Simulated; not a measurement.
# One crystal, many levels of theory: SiS2 (layers cut from the bulk crystal)

Aim: the gap of SiS2 (layers cut from the bulk crystal) at several levels of theory on one structure, with the time that each takes.

Calculated with an electronic-structure code; density functionals, hybrids and G0W0, plane waves, PAW.

### Step 1. Starting point

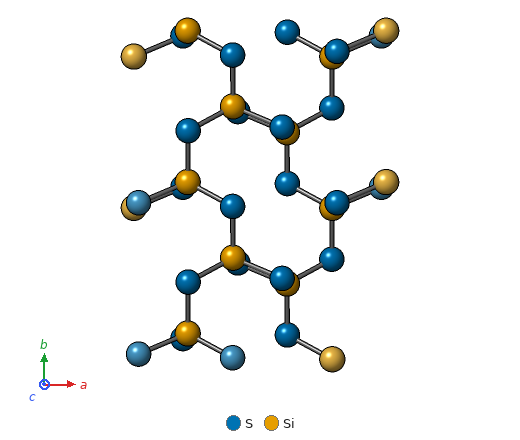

The cell as given, from above (sulfur blue, silicon orange). 1×2×1 cells are drawn. Some periodic images of atoms are drawn too.

The cell holds 12 atoms: 8 S and 4 Si. Its edges and angles: a = 7.683 Å, b = 5.859 Å, c = 29.500 Å, α = 90.0°, β = 90.0°, γ = 90.0°. It derives from SiS2. Vacuum lies along c.

The structure was relaxed with PBE-D3(BJ). At the settings of the band run the largest force is still 0.09 eV/Å. The runs that relaxed it are not among those shown. The Coulomb interaction is cut off across the vacuum.

### Step 2. PBE on the 2×4×1 mesh

Levels along a band path, at the cheap level, show where the edges lie and whether the meshes to come will hold them.

This step: DFT, PBE, plane waves, PAW; PAW set soft_1.

File input.yaml:

```yaml
crystal:
  lattice:
    - [7.6832864117, 0.0, 0.0]
    - [0.0, 5.8594174778, 0.0]
    - [0.0, 0.0, 29.5]
  atoms:
    - { symbol: S, position: [0.6381132461, 0.0111577225, 0.4465568586] }
    - { symbol: S, position: [0.8618867539, 0.5111577225, 0.4465568586] }
    - { symbol: S, position: [0.1117276746, 0.9868682751, 0.4538040916] }
    - { symbol: S, position: [0.3882723254, 0.4868682751, 0.4538040916] }
    - { symbol: Si, position: [0.864250612, 0.8502751784, 0.4741294159] }
    - { symbol: Si, position: [0.635749388, 0.3502751784, 0.4741294159] }
    - { symbol: Si, position: [0.364250612, 0.5209850416, 0.5258705841] }
    - { symbol: Si, position: [0.135749388, 0.0209850416, 0.5258705841] }
    - { symbol: S, position: [0.8882723254, 0.8843919449, 0.5461959084] }
    - { symbol: S, position: [0.6117276746, 0.3843919449, 0.5461959084] }
    - { symbol: S, position: [0.1381132461, 0.3601024975, 0.5534431414] }
    - { symbol: S, position: [0.3618867539, 0.8601024975, 0.5534431414] }
  periodic: [true, true, false]
kpoints:
  mp_grid: { grid: [2, 4, 1] }
  band_path:
    path: [[0, 0, 0], [0.5, 0, 0], [0.5, 0.5, 0], [0, 0.5, 0], [0, 0, 0]]
    npoints: 10
hamiltonian:
  xc: pbe
  pseudopotentials: { kind: paw, paw: { folder: soft_1 } }
scf:
  occupations: { method: fermi_dirac, width: 0.02 }
  n_extra_bands: 8
output:
  eigenvalues: true
  forces: true
  stress: true
  write_density: true
  write_potential: true
  elf: true
  volumetric_format: npy
```

The run is started by

```bash
$ dft run input.yaml --threads 4 --pin off --max-ram 17510MiB --backend cpu --events-out ev --progress --plain --runs-dir out
```

Numbers of over 12 decimals in the logs are rounded to 6 here.

The log of the run:

```text
scf.n_extra_bands = 8 over 32 filled bands (N_el = 64.0): the run solves 40 bands
Engine: dft, aarch64-unknown-linux-gnu
Pseudopotentials: kind: paw
Pseudopotential: S, paw, valence charge 6, recommended cutoff 420 eV (normal), soft_1/S.paw
Pseudopotential: Si, paw, valence charge 4, recommended cutoff 420 eV (normal), soft_1/Si.paw
Functional definition: PBE
  parameter kappa = 0.804
  parameter beta = 0.066725
  exchange = pbe_x(kappa = kappa, mu = beta*pi^2/3)
  correlation = pbe_c(beta = beta)
Crystal: 12 atoms, lattice volume = 1328.078 Å³
Basis set: ecut = 420 eV, 25893 PW (Γ), exchange–correlation on 108×80×400 points (8 copies of the dense FFT grid, shifted against one another)
Bands: 40, of which v1, the nominal top of the filled ones, is band 32 counted from 1 (31 counted from 0)
Symmetry: 4 space group operations
Space group: P21/c (ITA 14), of the structure as read, at distance tolerance 1.1e-4 Å
k-points: 6 of 8
Non-local potential: S, projectors of the file, l = 0: 2, l = 1: 2, l = 2: 1
Non-local potential: Si, projectors of the file, l = 0: 2, l = 1: 2, l = 2: 1
PAW form: soft (Blöchl's): semilocal exchange-correlation on the pseudo side does not see the compensation charge
PAW one-centre angular grid: S, 110 points (default); XC on 64 Gauss nodes
PAW one-centre angular grid: Si, 110 points (default); XC on 64 Gauss nodes
Initial density: superposition of atomic densities (neutral atoms: chi_scale 0, normalization atom)
Initial wavefunctions: pseudopotential atomic-orbital guess
Functional: x = pbe(κ = 0.804, μ = 0.219515), c = pbe(β = 0.066725)
SCF iter   1: F=—  HF=-9769.349611 eV  |F-HF|=—  |Δ(HF+E_count)|=         —  Δρ=2.02e-2  dr2=5.98e0  ethr=3.10e-3  ⟨swp⟩=18.0  Hψ=2175  notcnv=0
preconditioner: auto → Resta (q_TF=auto, 1.646 Å⁻¹)  ε∞=1.7  [insulator: Δε(μ)=3.768 eV  Ē_g=9.913 eV  σ=0.020 eV  W_gap=1.00  n_scr=100 (ndim 8)  ℏωp=8.2 eV  f_vac=0.750  D(μ)=0.00/eV (n_scr^D=0)  ε∞_Penn≈1.7  vacuum switching on, ρ_ref=7.1e-3 e/Å³]
SCF iter   2: F=—  HF=-9767.654077 eV  |F-HF|=—  |Δ(HF+E_count)|=    1.70e0  Δρ=8.61e-3  dr2=6.67e-1  ethr=3.10e-3  ⟨swp⟩=3.5  Hψ=536  notcnv=0  defer=18
SCF iter   3: F=—  HF=-9767.574248 eV  |F-HF|=—  |Δ(HF+E_count)|=   7.98e-2  Δρ=2.59e-3  dr2=9.39e-2  ethr=1.04e-3  ⟨swp⟩=4.0  Hψ=550  notcnv=0  defer=18
SCF iter   4: F=—  HF=-9767.569043 eV  |F-HF|=—  |Δ(HF+E_count)|=   5.20e-3  Δρ=8.23e-4  dr2=2.21e-2  ethr=1.47e-4  ⟨swp⟩=4.2  Hψ=565  notcnv=0  defer=18
SCF iter   5: F=—  HF=-9767.564882 eV  |F-HF|=—  |Δ(HF+E_count)|=   4.16e-3  Δρ=1.43e-4  dr2=2.61e-4  ethr=3.45e-5  ⟨swp⟩=3.3  Hψ=417  notcnv=0  defer=18
SCF iter   6: F=—  HF=-9767.564977 eV  |F-HF|=—  |Δ(HF+E_count)|=   9.53e-5  Δρ=6.36e-5  dr2=3.57e-5  ethr=4.07e-7  ⟨swp⟩=4.0  Hψ=738  notcnv=0  defer=18
SCF iter   7: F=—  HF=-9767.564963 eV  |F-HF|=—  |Δ(HF+E_count)|=   1.44e-5  Δρ=1.52e-5  dr2=6.34e-6  ethr=5.57e-8  ⟨swp⟩=2.0  Hψ=432  notcnv=0  defer=18
SCF iter   8: F=—  HF=-9767.564962 eV  |F-HF|=—  |Δ(HF+E_count)|=   7.15e-7  Δρ=4.02e-6  dr2=4.18e-7  ethr=9.91e-9  ⟨swp⟩=3.8  Hψ=585  notcnv=0  defer=18
SCF iter   9: F=-9767.564962 eV  HF=-9767.564962 eV  |F-HF|=1.72e-8  |Δ(HF+E_count)|=   4.75e-8  Δρ=1.16e-6  dr2=1.57e-8  ethr=1.56e-10  ⟨swp⟩=32.3  Hψ=3304  notcnv=0
SCF 1 converged in 9 iterations: F = -9767.564962 eV  dr2 = 1.57e-8
[...]
NSCF: frozen V_eff on 41 k-points
SCF converged after 9 iterations
Free energy (F): -9767.564962 eV
Harris-Foulkes:  -9767.564962 eV  (|F-HF|=1.72e-8)
Internal energy: -9767.564962 eV  (E = F + TS)
E sigma→0 (E₀):  -9767.564962 eV
Fermi energy:    -4.841399 eV
--- Per-component energies (eV) ---
  E_band       = -745.826363
  E_kinetic    = 1016.289055
  E_local      = -48486.694416  (includes V_loc(G=0)·N_el)
  E_nonlocal   = 363.282733
  E_hartree    = 23649.234475
  E_xc         = -937.799647
  E_vxc        = -853.240820  (∫ρ·V_xc dr)
  E_paw        = -6914.490779  (= ΣΔE_a)
  E_vpaw       = -83.929270  (= ΣTr[D̂ρ^β])
  E_aug_tail   = 0.000137  (compensation charges beyond the density's cutoff)
  E_ewald      = 21542.613480
  E_smearing   = -0.000000  (= −TS)
  E_closure    = -0.000000  (closes the sum)
  Σ components = -9767.564962   (vs F -9767.564962, Δ=0.00e0)
--- Forces (eV/Å), atoms counted from 1 ---
  atom   1  S      0.01079430     0.01227242    -0.08601076
  atom   2  S     -0.01079430     0.01227242    -0.08601076
  atom   3  S     -0.01304148    -0.00968793    -0.06803397
  atom   4  S      0.01304148    -0.00968793    -0.06803397
  atom   5  Si     0.01023878     0.00519095    -0.04460283
  atom   6  Si    -0.01023878     0.00519095    -0.04460283
  atom   7  Si     0.01023878    -0.00519095     0.04460283
  atom   8  Si    -0.01023878    -0.00519095     0.04460283
  atom   9  S      0.01304148     0.00968793     0.06803397
  atom  10  S     -0.01304148     0.00968793     0.06803397
  atom  11  S      0.01079430    -0.01227242     0.08601076
  atom  12  S     -0.01079430    -0.01227242     0.08601076
  max |Σ_I F_I| component: 3.47e-18 eV/Å
--- 2D stress c σ (N/m, compression-positive) ---
        0.947092      -0.000000       0.000000
       -0.000000       0.944888       0.000000
        0.000000       0.000000       0.000000
  P = ½ c Tr σ = 0.9460 N/m
--- Band table (eV; the first three rows and the last of 6) ---
  k-point 0: bands = [... 28 lower, -6.8133, -6.7880, -6.7291, -6.5801, -3.0273, -2.7614, -2.4205, -2.2673, ... 4 higher]
  k-point 1: bands = [... 28 lower, -7.0256, -6.9201, -6.7921, -6.7453, -2.9765, -2.7691, -2.7075, -2.2018, ... 4 higher]
  k-point 2: bands = [... 28 lower, -6.7454, -6.7454, -6.6779, -6.6779, -3.1772, -3.1772, -2.6235, -2.6235, ... 4 higher]
  k-point 5: bands = [... 28 lower, -6.8529, -6.8529, -6.5228, -6.5228, -2.4781, -2.4781, -2.3387, -2.3387, ... 4 higher]
  ° read free of the cell's end (the report's vacuum.weakly_bound_levels)
```

The job ended after 30 s (4 threads of Arm Neoverse V1, shared host; peak memory 2.1 GiB; 1.9 min of CPU time).

In the SCF lines HF is the Harris–Foulkes energy and dr2 the Hartree energy of the density residual, in eV; the loop may stop once dr2 is under the threshold and the program's other checks hold. Hψ counts applications of the Hamiltonian.

Numbers from this step:

| Item | Value |
| --- | --- |
| filled bands | 32 |
| gap | 3.285 eV |
| valence top at | k = (0.500, 0.350, 0.000) |
| conduction bottom at | k = (0.000, 0.450, 0.000) |
| least direct gap | 3.478 eV |
| cell height | 29.50 Å |
| thickness between outer atoms | 3.153 Å |
| ionisation potential (top face) | 6.483 eV |
| electron affinity (top face) | 3.197 eV |

The gap is indirect, with the least direct gap 0.19 eV higher.

### Step 3. HSE06 on the 2×2×1 mesh

The screened hybrid is the usual rung above semilocal functionals: a quarter of exact exchange, cut off beyond a few ångström.

This step: DFT, HSE06, plane waves, PAW; PAW set soft_1.

input.yaml: that of step 2 with these lines changed.

```diff
@@ -20,19 +20,20 @@
 kpoints:
-  mp_grid: { grid: [2, 4, 1] }
+  mp_grid: { grid: [2, 2, 1] }
   band_path:
-    path: [[0, 0, 0], [0.5, 0, 0], [0.5, 0.5, 0], [0, 0.5, 0], [0, 0, 0]]
-    npoints: 10
+    path:
+      - [0.0, 0.0, 0.0]
+      - [0.5, 0.0, 0.0]
+      - [0.5, 0.5, 0.0]
+      - [0.0, 0.5, 0.0]
+      - [0.5, 0.35, 0.0]
+      - [0.0, 0.45, 0.0]
+    npoints: 1
 hamiltonian:
-  xc: pbe
+  xc: hse06
   pseudopotentials: { kind: paw, paw: { folder: soft_1 } }
 scf:
-  occupations: { method: fermi_dirac, width: 0.02 }
+  occupations: { method: fixed }
   n_extra_bands: 8
+  convergence: { dr2_threshold: 1.0e-10 }
 output:
   eigenvalues: true
-  forces: true
-  stress: true
-  write_density: true
-  write_potential: true
-  elf: true
-  volumetric_format: npy
```

The log of the run:

```text
[...]
davidson cushion auto → on  (no smearing: the cushion is to keep the highest requested band from converging to the state above it; pin scf.eigensolver.cushion to override)
Crystal: 12 atoms, lattice volume = 1328.078 Å³
Basis set: ecut = 420 eV, 25893 PW (Γ)
Bands: 40, of which v1, the nominal top of the filled ones, is band 32 counted from 1 (31 counted from 0)
Symmetry: 4 space group operations
[...]
k-points: 4
[...]
iter 1 solved again at ethr=8.83e-3 eV; its pass at ethr=1.00e-1 eV (dr2=5.65e0 eV) is discarded
[...]
SCF iter   6: F=-9767.517020 eV  HF=-9767.517090 eV  |F-HF|=7.00e-5  |Δ(HF+E_count)|=   2.16e-4  Δρ=9.82e-5  dr2=1.41e-4  ethr=3.55e-6  ⟨swp⟩=6.0  Hψ=576  notcnv=0  defer=2
SCF 1 stopped early in 6 iterations: F = -9767.517020 eV  dr2 = 1.41e-4
[...]
NSCF: frozen V_eff on 6 k-points
hybrid SCF converged: 2 outer / 14 inner (+6 warm-up), last move |dexx| = 8.71e-7 eV, tail = 5.73e-10 eV
Stability not checked: this state was not tested for a lower state beside it, because the functional holds exact exchange (a hybrid, or Hartree-Fock), whose exchange loop this test does not read (fock_operator; see scf.lower_state_search)
Free energy (F): -9774.081446 eV
Frozen-core exchange: fock
[...]
Internal energy: -9774.081446 eV  (E = F + TS)
E sigma→0 (E₀):  -9774.081446 eV
Fermi energy:    -7.271257 eV
[...]
--- Band table (eV) ---
  k-point 0: bands = [... 28 lower, -7.5648, -7.5547, -7.4360, -7.3346, -2.6557, -2.3833, -1.9457, -1.8014, ... 4 higher]
  k-point 1: bands = [... 28 lower, -7.5088, -7.5088, -7.4292, -7.4292, -2.8235, -2.8235, -2.1796, -2.1796, ... 4 higher]
  k-point 2: bands = [... 28 lower, -7.8478, -7.8478, -7.5361, -7.5361, -2.1172, -2.1172, -1.6241, -1.6241, ... 4 higher]
  k-point 3: bands = [... 28 lower, -7.6067, -7.6067, -7.2713, -7.2713, -2.0151, -2.0151, -1.9005, -1.9005, ... 4 higher]
  the weakly bound empty levels are not read free of the cell's end (exact_exchange)
```

Elapsed: 7 min, on 4 threads; peak memory 2.9 GiB.

Numbers from this step:

- gap: 4.384 eV
- valence top at: k = (0.500, 0.350, 0.000)
- conduction bottom at: k = (0.000, 0.450, 0.000)
- least direct gap: 4.588 eV
- cell height: 29.50 Å
- thickness between outer atoms: 3.153 Å
- ionisation potential (top face): 7.225 eV
- electron affinity (top face): 2.840 eV
- exact-exchange fraction: 0.25

The gap stands +1.10 eV against PBE.

### Step 4. PBE0 on the 2×2×1 mesh

PBE0 differs from HSE06 by long-range exchange, so the pair shows what that tail is worth.

This step: DFT, PBE0, plane waves, PAW; PAW set soft_1.

input.yaml: that of step 3 with these lines changed.

```diff
@@ -31,3 +31,3 @@
 hamiltonian:
-  xc: hse06
+  xc: pbe0
   pseudopotentials: { kind: paw, paw: { folder: soft_1 } }
@@ -36,4 +36,7 @@
   n_extra_bands: 8
-  convergence: { dr2_threshold: 1.0e-10 }
 output:
   eigenvalues: true
+  write_density: true
+  write_potential: true
+  elf: true
+  volumetric_format: npy
```

The log of the run:

```text
[...]
Crystal: 12 atoms, lattice volume = 1328.078 Å³
Basis set: ecut = 420 eV, 25893 PW (Γ)
Bands: 40, of which v1, the nominal top of the filled ones, is band 32 counted from 1 (31 counted from 0)
Symmetry: 4 space group operations
[...]
k-points: 4
[...]
SCF iter   6: F=-9767.519674 eV  HF=-9767.519743 eV  |F-HF|=6.98e-5  |Δ(HF+E_count)|=   2.15e-4  Δρ=9.81e-5  dr2=1.41e-4  ethr=3.55e-6  ⟨swp⟩=6.0  Hψ=576  notcnv=0  defer=2
[...]
--- Band table (eV) ---
  k-point 0: bands = [... 28 lower, -7.9503, -7.9445, -7.8158, -7.7193, -2.2949, -2.0210, -1.5842, -1.4518, ... 4 higher]
  k-point 1: bands = [... 28 lower, -7.8963, -7.8963, -7.8172, -7.8172, -2.4686, -2.4686, -1.8135, -1.8135, ... 4 higher]
  k-point 2: bands = [... 28 lower, -8.2358, -8.2358, -7.9253, -7.9253, -1.7511, -1.7511, -1.2553, -1.2553, ... 4 higher]
  k-point 3: bands = [... 28 lower, -7.9934, -7.9934, -7.6569, -7.6569, -1.6473, -1.6473, -1.5369, -1.5369, ... 4 higher]
  the weakly bound empty levels are not read free of the cell's end (exact_exchange)
[key lines of the parts left out:]
Free energy (F): -9776.366017 eV
Fermi energy:    -7.656899 eV
```

Wall time 7 min (4 threads); peak memory 2.9 GiB.

Numbers from this step:

| Property | Result |
| --- | --- |
| gap | 5.109 eV |
| valence top at | k = (0.500, 0.350, 0.000) |
| conduction bottom at | k = (0.000, 0.450, 0.000) |
| least direct gap | 5.325 eV |
| ionisation potential (top face) | 7.599 eV |
| electron affinity (top face) | 2.490 eV |

The gap stands +1.82 eV against PBE.

### Step 5. G0W0@PBE, 2×2×1 mesh, 910 empty bands, screening to 45 eV, PAW set soft_1 files

G0W0 replaces the xc potential by the self-energy, built once from these orbitals. Only a window of levels is corrected, while the sums run over the empty bands that the input names. This step takes PAW set soft_1 files.

This step: G0W0 on PBE, plane waves, PAW; PAW set soft_1.

input.yaml: that of step 4 with these lines changed.

```diff
@@ -21,13 +21,4 @@
   mp_grid: { grid: [2, 2, 1] }
-  band_path:
-    path:
-      - [0.0, 0.0, 0.0]
-      - [0.5, 0.0, 0.0]
-      - [0.5, 0.5, 0.0]
-      - [0.0, 0.5, 0.0]
-      - [0.5, 0.35, 0.0]
-      - [0.0, 0.45, 0.0]
-    npoints: 1
 hamiltonian:
-  xc: pbe0
+  xc: pbe
   pseudopotentials: { kind: paw, paw: { folder: soft_1 } }
@@ -35,8 +26,8 @@
   occupations: { method: fixed }
-  n_extra_bands: 8
-output:
-  eigenvalues: true
-  write_density: true
-  write_potential: true
-  elf: true
-  volumetric_format: npy
+  convergence: { dr2_threshold: 1.0e-10 }
+gw:
+  n_empty_bands: 910
+  ecut_chi: 45.0
+  qp_bands: [v4, c4]
+  qp_kpoints: band_edges
+  screening: { model: contour_deformation }
```

The log of the run:

```text
[...]
Crystal: 12 atoms, lattice volume = 1328.078 Å³
Basis set: ecut = 420 eV, 25893 PW (Γ)
Bands: 44, of which v1, the nominal top of the filled ones, is band 32 counted from 1 (31 counted from 0)
Symmetry: 4 space group operations
[...]
k-points: 4
[...]
3    32     -6.5199   -17.9915     2.3083   -14.8204  0.7689    -7.3959    -7.3827  root *
     3    33     -2.4768    -8.6248    -3.3252   -13.3881  0.7926    -1.0021    -1.0385  root *
     3    34     -2.4768    -8.6248    -3.3252   -13.3881  0.7926    -1.0021    -1.0385  root *
     3    35     -2.3383    -8.1382    -3.5023   -13.0160  0.7928    -0.9300    -0.9629  root *
     3    36     -2.3383    -8.1382    -3.5023   -13.0160  0.7928    -0.9300    -0.9629  root *
[key lines of the parts left out:]
SCF converged after 11 iterations
Free energy (F): -9767.533089 eV
Fermi energy:    -6.519902 eV
```

The job ended after 9.9 min (4 threads; peak memory 12 GiB).

Numbers from this step:

| Item | Value |
| --- | --- |
| bands summed | 942 |
| plane waves in the screening matrix | 923 |
| G0W0 gap on the mesh | 5.436 eV |
| k of the valence top | -0.5, -0.5, 0 |
| k of the conduction bottom | 0, -0.5, 0 |
| starting gap on the mesh | 3.344 eV |
| least direct G0W0 gap on the computed points | 5.590 eV |

The gap on the mesh goes from 3.34 eV to 5.44 eV, a correction of +2.09 eV. Between the two edge states, bare exchange in place of the xc potential would open the gap by 7.70 eV, and correlation takes back 5.60 eV. The start differs from the 3.29 eV found before because this mesh misses an edge.

### Step 6. Gap and cost by level

Times are wall times on 4 threads of Arm Neoverse V1, shared host, good to a factor of about two. G0W0 rows are gaps on the mesh, lowered by the amount that the mesh misses the start's edges, a rough step that assumes the same correction there, and left as they are where G0W0 moved an edge. Each GW time includes its own self-consistent start, and the row with a band path holds that path's cost.

```tsv
level	mesh	empty bands, cutoff	gap (eV)	least direct gap (eV)	time
PBE	2×4×1	-	3.29	3.48	30 s
HSE06	2×2×1	-	4.38	4.59	7 min
PBE0	2×2×1	-	5.11	5.33	7 min
G0W0@PBE	2×2×1	910, 45 eV	5.38	-	9.9 min
```

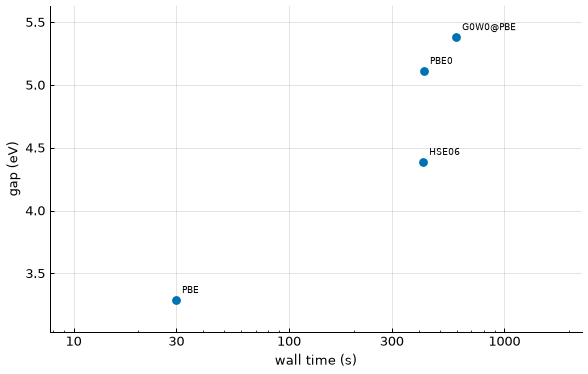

Gap against wall time for each level.

### Step 7. Outcome

| Item | Value |
| --- | --- |
| PBE | 3.29 eV |
| HSE06 | 4.38 eV |
| PBE0 | 5.11 eV |
| G0W0@PBE | 5.38 eV (942 bands) |
| how G0W0 is read | gap on the mesh, lowered by the amount that the mesh misses the start's edges, a rough step that assumes the same correction there |
| known limits | not at the basis limit; coarse mesh for a sheet |

No functional comes within 0.25 eV of G0W0@PBE. Of the functionals, PBE0 lies nearest G0W0@PBE (−0.27 eV). PBE0 lies 0.72 eV above HSE06, from the long-range exchange that HSE06 screens away. Bands and cutoff are finite, so the gap is not at the basis limit. The miss can reach some tenths of an eV and take either sign; the mesh is an error of its own. Mesh or cutoff lie under what a gap needs, so these runs test behaviour and cost; their gaps are not to be quoted. The mesh in the plane is coarse for a sheet; gap and any exciton binding can still move on denser ones.

[Paths, hosts, dates, memory and timing lines, banners, echoed tables and standing remarks are left out of the program output.]

[Logs are printed without paths, hosts, clocks, repeated set-up lines and the standing remarks that a program may print on its own settings, such as how far it seeks lower states.]

[Runs of the session that timed out or met a known fault of the program may be left out.]

[Cells called generated may have been cut or substituted from an entry of the Crystallography Open Database or the Materials Project.]

[Hosts, paths, dates, database ids (printed as entryN), source tags and the programs' standing remarks are cut or masked in the printed files.]
